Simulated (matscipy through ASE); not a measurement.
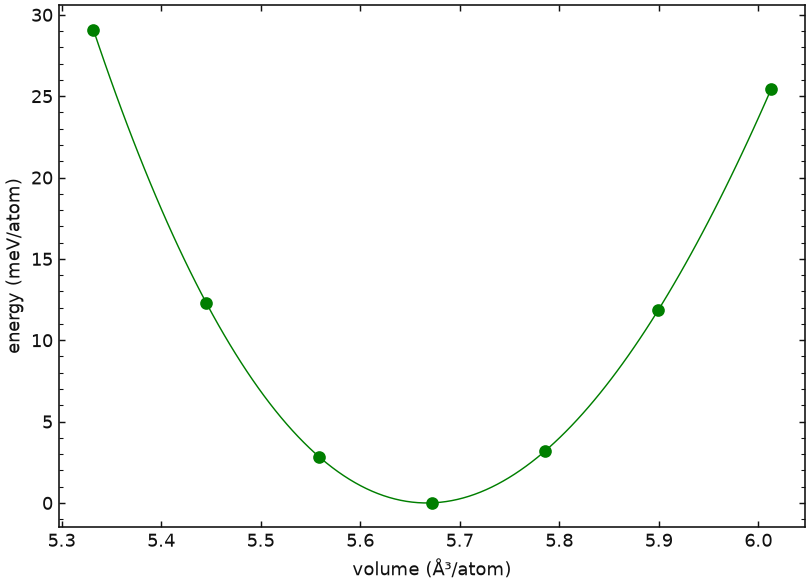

The figure shows the energy against volume for C, space group P6_3/mmc (No. 194).

Cell as given: a = 2.522 Å, b = 2.522 Å, c = 8.237 Å, α = 90.00°, β = 90.00°, γ = 120.00°; 8 atoms.

How it was computed, with matscipy through ASE ASE 3.29.0, matscipy 1.3.0: interatomic potential or force field; energies at scaled volumes of the given cell, shape and fractions fixed unless a setting frees them, counted from the fit's minimum, third-order Birch-Murnaghan fit.

method Tersoff-Brenner; potentials Tersoff_PRB_39_5566_Si_C.

> Give the fitted equation-of-state parameters.

A third-order Birch–Murnaghan fit gives V0 = 5.67 Å³/atom, B0 = 426 GPa and B′ = 3.9.

Keep in mind: shape and atomic fractions are frozen while scaling, which makes layered, chain and framework solids too stiff.

The computed values:

| volume (Å³/atom) | energy (meV/atom) |
| --- | --- |
| 5.3317 | 29.04 |
| 5.4452 | 12.27 |
| 5.5586 | 2.82 |
| 5.6720 | 0.01 |
| 5.7855 | 3.21 |
| 5.8989 | 11.85 |
| 6.0124 | 25.43 |

The run behind this took 0.99 s of wall time on one thread of Arm Neoverse V1. The host was shared with other jobs, which can slow a run.
